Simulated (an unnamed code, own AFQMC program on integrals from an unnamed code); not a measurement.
# CHB (singlet): AFQMC on the coupled-cluster ladder at angle C2–B1–H3 = 125.2°, 6-31G, part 2 of 3

unnamed code, Gaussian basis, and an in-house AFQMC program on its integrals; all values are calculated; 6-31G, frozen cores. Earlier steps stand in the parts before.

### Step 13. Phaseless AFQMC, CISD trial on RHF

It reads the integrals that the CCSD(T) run on this determinant wrote.

Run with:

```console
afqmc ham --method phaseless --trial cisd --walkers 4000 --populations 20 --least-time 60 --time-step 0.005 --steps-per-block 50 --equilibration-blocks 28 --max-blocks 4000 --target-error 0.00017 --factor-cut 1e-05 --seed 4924 --release-times 0.24,0.51,0.99,1.62,2.4 --release-step 0.03 --release-every 3 --taylor-order 6
```

The program printed:

```text
orbitals 18  electrons 4 4  factors 117 of 285
reference energy -62.84121974 Eh
CCSD correlation -0.15635977 Eh in 20 cycles, weight of the determinant in the CISD state 0.7525
energy of the start -62.997588 Eh
 block  time / (1/Eh)  mean weight  energy / Eh
     1     0.250  1.0001  -62.996269
     2     0.500  1.0001  -62.997296
     3     0.750  1.0001  -62.998589
     4     1.000  1.0000  -63.000214
     5     1.250  1.0000  -63.001062
     6     1.500  1.0001  -63.001497
     7     1.750  1.0000  -63.002511
     8     2.000  0.9998  -63.003024
     9     2.250  1.0000  -63.003636
    10     2.500  1.0001  -63.004082
    13     3.250  1.0000  -63.004125
    19     4.750  1.0003  -63.005133
    25     6.250  0.9999  -63.005840
    31     7.750  0.9999  -63.005945
    37     9.250  1.0001  -63.008097
    43    10.750  0.9999  -63.005809
    49    12.250  1.0003  -63.006888
    55    13.750  0.9998  -63.006086
    61    15.250  1.0000  -63.006887
    67    16.750  1.0001  -63.007529
    73    18.250  1.0002  -63.008582
    79    19.750  0.9999  -63.008019
    85    21.250  1.0000  -63.006241
    91    22.750  1.0002  -63.009591
    97    24.250  0.9997  -63.007589
   103    25.750  0.9999  -63.007092
   109    27.250  0.9999  -63.006986
   115    28.750  1.0001  -63.005236
   121    30.250  0.9998  -63.006128
   127    31.750  1.0004  -63.005812
   133    33.250  1.0001  -63.007506
   139    34.750  1.0000  -63.004594
   145    36.250  1.0001  -63.007847
   151    37.750  1.0004  -63.008328
   157    39.250  1.0004  -63.005861
   163    40.750  1.0002  -63.010590
   169    42.250  0.9996  -63.004326
   175    43.750  1.0000  -63.006688
   181    45.250  0.9996  -63.005310
   187    46.750  0.9998  -63.006594
   193    48.250  0.9999  -63.006692
   199    49.750  1.0001  -63.006083
   205    51.250  1.0002  -63.006951
   211    52.750  1.0002  -63.006316
   217    54.250  0.9999  -63.006159
   223    55.750  1.0004  -63.009526
   229    57.250  1.0003  -63.007614
   235    58.750  1.0004  -63.006467
   241    60.250  0.9999  -63.007476
   247    61.750  1.0001  -63.006704
   253    63.250  0.9999  -63.007853
   259    64.750  1.0003  -63.006664
   265    66.250  1.0000  -63.007817
error from the spread of 20 populations
released: time / (1/Eh)  energy / Eh  error  mean overlap
  0.24  -63.007235  0.000118  0.9992
  0.51  -63.007424  0.000115  1.0017
  0.99  -63.007677  0.000150  1.0039
  1.62  -63.008086  0.000142  1.0049
  2.40  -63.008506  0.000232  1.0060
energy -63.006909 +/- 0.000156 Eh
```

Energy -1714.5053 ± 0.0043 eV. Caveats: constraint bias not in the error.

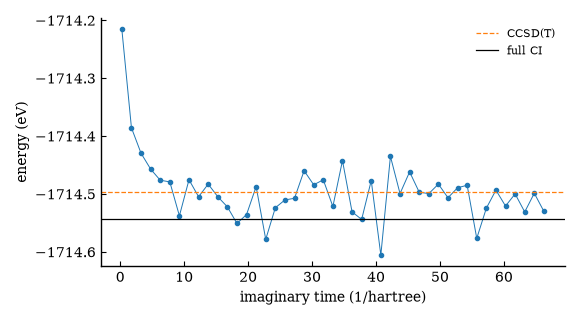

Block energies along the walk.

### Step 14. Phaseless AFQMC, single-determinant trial on RHF

It reads the integrals that the CCSD(T) run on this determinant wrote.

Run with:

```console
afqmc ham --method phaseless --trial hf --walkers 4000 --populations 20 --least-time 40 --time-step 0.005 --steps-per-block 20 --equilibration-blocks 112 --max-blocks 4000 --target-error 0.0008500000000000001 --factor-cut 1e-05 --seed 7622 --taylor-order 6
```

The program printed:

```text
orbitals 18  electrons 4 4  factors 117 of 285
reference energy -62.84121974 Eh
CCSD correlation -0.15635977 Eh in 20 cycles, weight of the determinant in the CISD state 0.7525
energy of the start -62.841220 Eh
 block  time / (1/Eh)  mean weight  energy / Eh
     1     0.100  1.0004  -62.863467
     2     0.200  1.0006  -62.881618
     3     0.300  1.0008  -62.896295
     4     0.400  1.0008  -62.910930
     5     0.500  1.0006  -62.921069
     6     0.600  1.0005  -62.931138
     7     0.700  1.0008  -62.939191
     8     0.800  1.0004  -62.942744
     9     0.900  1.0005  -62.948082
    10     1.000  1.0003  -62.951692
    15     1.500  1.0004  -62.970664
    22     2.200  1.0003  -62.986609
    29     2.900  1.0003  -62.992055
    36     3.600  1.0001  -62.998726
    43     4.300  0.9999  -62.990820
    50     5.000  0.9999  -63.002786
    57     5.700  1.0002  -63.003240
    64     6.400  1.0000  -63.005927
    71     7.100  0.9999  -63.004334
    78     7.800  0.9999  -62.995990
    85     8.500  1.0001  -63.003688
    92     9.200  1.0003  -63.004398
    99     9.900  0.9996  -63.000251
   106    10.600  1.0001  -63.010183
   113    11.300  0.9999  -63.011675
   120    12.000  1.0000  -63.009138
   127    12.700  1.0000  -63.009659
   134    13.400  1.0004  -63.008551
   141    14.100  0.9998  -63.007899
   148    14.800  0.9999  -63.012155
   155    15.500  1.0000  -63.015434
   162    16.200  0.9998  -63.018831
   169    16.900  1.0000  -63.012849
   176    17.600  0.9997  -63.006989
   183    18.300  1.0004  -63.013532
   190    19.000  0.9995  -63.011822
   197    19.700  1.0001  -63.013646
   204    20.400  1.0000  -63.005338
   211    21.100  1.0004  -63.008369
   218    21.800  1.0003  -63.005606
   225    22.500  1.0001  -63.006646
   232    23.200  1.0000  -62.997721
   239    23.900  1.0001  -63.001832
   246    24.600  0.9998  -63.009421
   253    25.300  1.0001  -63.006294
   260    26.000  1.0001  -62.999187
   267    26.700  0.9999  -63.019935
   274    27.400  0.9998  -63.007534
   281    28.100  1.0002  -63.010171
   288    28.800  1.0001  -63.013406
   295    29.500  0.9999  -63.013096
   302    30.200  0.9999  -63.006502
   309    30.900  1.0001  -63.013635
error from the spread of 20 populations
energy -63.008983 +/- 0.000848 Eh
```

Energy -1714.5618 ± 0.0231 eV. Caveats: constraint bias not in the error.

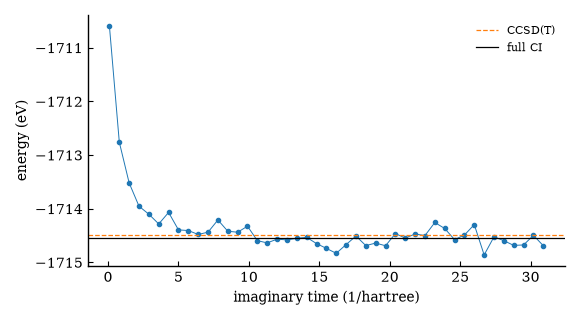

Block energies along the walk.

### Step 15. Free-projection AFQMC, CISD trial on RHF

It reads the integrals that the CCSD(T) run on this determinant wrote.

Run with:

```console
afqmc ham --method free --trial cisd --walkers 4000 --time-step 0.03 --max-blocks 4000 --target-error 0.00034 --factor-cut 1e-05 --seed 403 --times 0,0.3,0.6,1.2,1.8,2.4,3.6,4.8,6 --taylor-order 8
```

The program printed:

```text
orbitals 18  electrons 4 4  factors 117 of 285
reference energy -62.84121974 Eh
CCSD correlation -0.15635977 Eh in 20 cycles, weight of the determinant in the CISD state 0.7525
repeat  energy at the last time / Eh  error
    10  -63.007868  0.000738
    20  -63.007220  0.000496
    30  -63.007202  0.000371
    40  -63.007510  0.000309
time / (1/Eh)  energy / Eh  error  mean overlap
  0.00  -62.997480  0.000085  1.3289
  0.30  -63.001381  0.000081  1.3284
  0.60  -63.003373  0.000073  1.3304
  1.20  -63.005206  0.000076  1.3368
  1.80  -63.006202  0.000100  1.3423
  2.40  -63.006679  0.000139  1.3497
  3.60  -63.007065  0.000186  1.3656
  4.80  -63.007487  0.000321  1.3819
  6.00  -63.007576  0.000309  1.3968
energy -63.007576 +/- 0.000309 Eh
```

Hardware: 1 × NVIDIA H100 80GB HBM3 with 2 threads of AMD EPYC 7R13 (Zen 3), shared host.

Energy -1714.5235 ± 0.0084 eV. Caveats: remainder of the start not in the error.

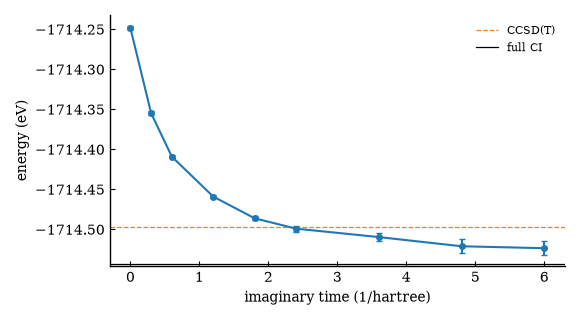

Energy against projection time, with error bars.

### Step 16. Phaseless AFQMC, CISD trial on RHF (settings varied)

It reads the integrals that the CCSD(T) run on this determinant wrote.

Run with:

```console
afqmc ham --method phaseless --trial cisd --walkers 160 --populations 1 --least-time 40 --time-step 0.5 --steps-per-block 5 --equilibration-blocks 10 --max-blocks 100 --target-error 0.00068 --factor-cut 1e-05 --seed 6951 --taylor-order 8
```

The program printed:

```text
orbitals 18  electrons 4 4  factors 117 of 285
reference energy -62.84121974 Eh
CCSD correlation -0.15635977 Eh in 20 cycles, weight of the determinant in the CISD state 0.7525
energy of the start -62.997588 Eh
 block  time / (1/Eh)  mean weight  energy / Eh
     1     2.500  1.0026  -63.004768
     2     5.000  1.0510  -63.008665
     3     7.500  0.9389  -62.996873
     4    10.000  0.8267  -63.008896
     5    12.500  0.8259  -63.019966
     6    15.000  0.9004  -63.006146
     7    17.500  1.0380  -63.005514
     8    20.000  0.9978  -63.002337
     9    22.500  0.9548  -63.011986
    10    25.000  0.9114  -63.003943
    11    27.500  0.8195  -63.003789
    13    32.500  0.9437  -63.002627
    15    37.500  0.9806  -62.999869
    17    42.500  0.9469  -63.005253
    19    47.500  0.9419  -63.005857
    21    52.500  0.8984  -62.990165
    23    57.500  0.9546  -62.999764
    25    62.500  0.8965  -63.018987
    27    67.500  1.0203  -63.001180
    29    72.500  0.9401  -62.994987
    31    77.500  0.9348  -63.014840
    33    82.500  1.0316  -63.008960
    35    87.500  0.9328  -63.017245
    37    92.500  1.0019  -63.003573
    39    97.500  1.0436  -63.004821
    41   102.500  0.9921  -63.005538
    43   107.500  0.9539  -63.007204
    45   112.500  1.0612  -63.005864
    47   117.500  1.0801  -63.013064
    49   122.500  0.9045  -63.016925
    51   127.500  0.9279  -63.005031
    53   132.500  0.9349  -62.995476
    55   137.500  0.9451  -63.003173
    57   142.500  0.9690  -63.005202
    59   147.500  1.0236  -63.004062
    61   152.500  1.0793  -63.005684
    63   157.500  1.0820  -63.009096
    65   162.500  0.8887  -63.015880
    67   167.500  1.0091  -63.003753
    69   172.500  0.9421  -62.995174
    71   177.500  1.0182  -63.013026
    73   182.500  1.0223  -63.002025
    75   187.500  0.8979  -63.000698
    77   192.500  0.9201  -63.007457
    79   197.500  1.0789  -63.012075
blocks merged  error / Eh  count
     1  0.000663  70
     2  0.000584  35
     4  0.000550  17
     8  0.000278  8
energy -63.005817 +/- 0.000584 Eh
```

Energy -1714.4756 ± 0.0159 eV. Caveats: constraint bias not in the error; walkers die often.

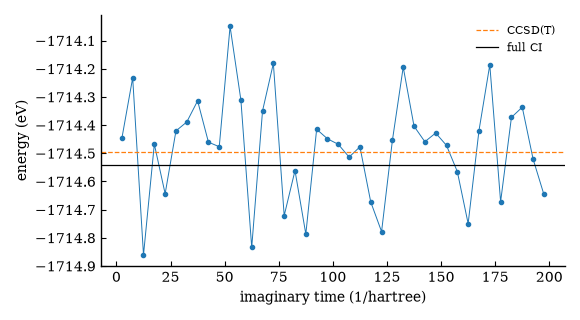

Block energies along the walk.

### Step 17. UHF

Input file in.yaml:

```yaml
crystal:
  periodic: [false, false, false]
  atoms:
    - {symbol: B, position_ang: [-0.362527, 0.000000, 0.610976]}
    - {symbol: C, position_ang: [0.311278, 0.000000, -0.688925]}
    - {symbol: H, position_ang: [0.179191, 0.000000, 1.656056]}
basis:
  gaussian: {orbitals: 6-31G}
magnetization: {spin_polarized: true, initial_magnetization: 0}
hamiltonian: {xc: hf}
output: {orbitals: {seedname: orbitals}}
```

Run with:

```console
dft run in.yaml --threads 1 --pin off --events-out ev --progress --plain --max-ram 16896MiB --backend cuda --devices 0, --max-vram 18GiB
```

The program printed, shortened:

```text
Functional definition: HF
  name "HF"
  cite "Fock, Z. Phys. 61, 126 (1930) doi:10.1007/BF01340294"
  parent pbe
[...]
285 factors; integrals over basis functions are off by at most 2.5e-4 eV
[...]
mean field -1711.44492867 eV, -62.8944410694 hartree, gradient 3.8e-6 eV, S^2 1.324960; 11 other end points of the search recorded, 0 dependent functions left out
reference -1711.44492867 eV, -62.8944410694 hartree; 6, 6 occupied and 14, 14 virtual orbitals, 285 factors
Total energy: -1711.44492867 eV, -62.8944410694 hartree
```

It took 1.9 s on 1 × NVIDIA H100 80GB HBM3 with 1 thread of AMD EPYC 7R13 (Zen 3), shared host; peak host memory 1.5 GiB.

From the report: ⟨S²⟩ of the determinant 1.325 (pure singlet: 0.00). The determinant is far from a pure spin state, so its energy mixes those of several spin states (harmless only where they are near-degenerate, as at dissociation).

### Step 18. CCSD(T) on UHF

in.yaml, as its differences from that of step 17:

```diff
@@ -9,3 +9,2 @@
 magnetization: {spin_polarized: true, initial_magnetization: 0}
-hamiltonian: {xc: hf}
-output: {orbitals: {seedname: orbitals}}
+correlation: {method: ccsd_t, electrons: outside_noble_gas, hamiltonian_folder: ham}
```

Same command.

The program printed, shortened:

```text
Functional definition: HF
  name "HF"
  cite "Fock, Z. Phys. 61, 126 (1930) doi:10.1007/BF01340294"
  parent pbe
[...]
285 factors; integrals over basis functions are off by at most 2.5e-4 eV
[...]
mean field -1711.44492867 eV, -62.8944410694 hartree, gradient 6.6e-6 eV, S^2 1.324961; 21 other end points of the search recorded, 0 dependent functions left out
determinant -1711.44492867 eV, -62.8944410694 hartree, with singles and doubles -1714.75646857 eV, -63.0161379163 hartree
[...]
second order -2.17872661 eV of doubles, -0.00000000 eV of singles
cycle   1  -3.43236314 eV  change   -1.9e-6 eV  update   3.3e-6
perturbative correction -0.23073760 eV, -0.0084794505 hartree
WARN: in the space of 8 natural orbitals, full CI finds another state of this spin 0.115 eV below this run's state, or below the method's energy where it doesn't find this run's state
WARN: the results are in doubt because among natural orbitals full CI differs from the method by +0.849 eV
Total energy: -1715.10802941 eV, -63.0290575388 hartree
In doubt: among natural orbitals full CI differs from the method by +0.849 eV
```

Run time: 7 s. Hardware: 1 × NVIDIA H100 80GB HBM3 with 1 thread of AMD EPYC 7R13 (Zen 3), shared host; peak host memory 1.5 GiB.

From the report: ⟨S²⟩ of the determinant 1.325 (pure singlet: 0.00); correlation -3.6631 eV; T1 0.104; largest double amplitude 0.26. The determinant is far from a pure spin state, so its energy mixes those of several spin states (harmless only where they are near-degenerate, as at dissociation). Mind the lines of doubt at the end of the log.

This run also writes the integrals to the folder ham.

### Step 19. CCSDT(Q) on UHF

in.yaml, as its differences from that of step 18:

```diff
@@ -9,2 +9,2 @@
 magnetization: {spin_polarized: true, initial_magnetization: 0}
-correlation: {method: ccsd_t, electrons: outside_noble_gas, hamiltonian_folder: ham}
+correlation: {method: ccsdt_q, electrons: outside_noble_gas}
```

The command is unchanged.

The program printed, shortened:

```text
Functional definition: HF
  name "HF"
  cite "Fock, Z. Phys. 61, 126 (1930) doi:10.1007/BF01340294"
  parent pbe
[...]
456 factors; integrals over basis functions are off by at most 1.3e-7 eV
[...]
mean field -1711.44496850 eV, -62.8944425333 hartree, gradient 2.2e-6 eV, S^2 1.324960; 24 other end points of the search recorded, 0 dependent functions left out
determinant -1711.44496850 eV, -62.8944425333 hartree, with singles and doubles -1714.75651910 eV, -63.0161397733 hartree
[...]
second order -2.17875225 eV of doubles, -0.00000000 eV of singles
cycle   1  -2.62322482 eV  change   -4.4e-1 eV  update   8.5e-2
[...]
cycle  42  -3.94383464 eV  change    4.8e-8 eV  update   1.2e-7
perturbative correction -0.12331526 eV, -0.0045317523 hartree
WARN: in the space of 8 natural orbitals, full CI finds another state of this spin 0.132 eV below this run's state, or below the method's energy where it doesn't find this run's state
WARN: the results are in doubt because among natural orbitals full CI differs from the method by +1.149 eV
Total energy: -1715.51211840 eV, -63.0439075353 hartree
In doubt: among natural orbitals full CI differs from the method by +1.149 eV
```

Run time: 8 s. Hardware: 1 × NVIDIA H100 80GB HBM3 with 1 thread of AMD EPYC 7R13 (Zen 3), shared host; peak host memory 1.5 GiB.

From the report: ⟨S²⟩ of the determinant 1.325 (pure singlet: 0.00); correlation -4.0671 eV; T1 0.132; largest double amplitude 0.78. The determinant is far from a pure spin state, so its energy mixes those of several spin states (harmless only where they are near-degenerate, as at dissociation). The program marks this result as in doubt; its last lines say why.

### Step 20. CCSDTQ on UHF

in.yaml, as its differences from that of step 19:

```diff
@@ -9,2 +9,2 @@
 magnetization: {spin_polarized: true, initial_magnetization: 0}
-correlation: {method: ccsdt_q, electrons: outside_noble_gas}
+correlation: {method: ccsdtq, electrons: outside_noble_gas}
```

Same command.

The program printed, shortened:

```text
Functional definition: HF
  name "HF"
  cite "Fock, Z. Phys. 61, 126 (1930) doi:10.1007/BF01340294"
  parent pbe
[...]
456 factors; integrals over basis functions are off by at most 1.3e-7 eV
[...]
mean field -1711.44496850 eV, -62.8944425333 hartree, gradient 2.2e-6 eV, S^2 1.324960; 24 other end points of the search recorded, 0 dependent functions left out
determinant -1711.44496850 eV, -62.8944425333 hartree, with singles and doubles -1714.75651910 eV, -63.0161397733 hartree
[...]
second order -2.17875225 eV of doubles, -0.00000000 eV of singles
cycle   1  -2.62322566 eV  change   -4.4e-1 eV  update   8.5e-2
[...]
cycle  57  -4.04181505 eV  change    7.1e-8 eV  update   1.6e-7
WARN: in the space of 8 natural orbitals, full CI finds another state of this spin 0.133 eV below this run's state, or below the method's energy where it doesn't find this run's state
WARN: the results are in doubt because among natural orbitals full CI differs from the method by +1.147 eV
Total energy: -1715.48678355 eV, -63.0429764968 hartree
In doubt: among natural orbitals full CI differs from the method by +1.147 eV
```

Run time: 23 s. Hardware: 1 × NVIDIA H100 80GB HBM3 with 1 thread of AMD EPYC 7R13 (Zen 3), shared host; peak host memory 1.5 GiB.

From the report: ⟨S²⟩ of the determinant 1.325 (pure singlet: 0.00); correlation -4.0418 eV; T1 0.136; largest double amplitude 0.89. The determinant is far from a pure spin state, so its energy mixes those of several spin states (harmless only where they are near-degenerate, as at dissociation). Mind the lines of doubt at the end of the log.

(Part 2 of 3 ends here.)
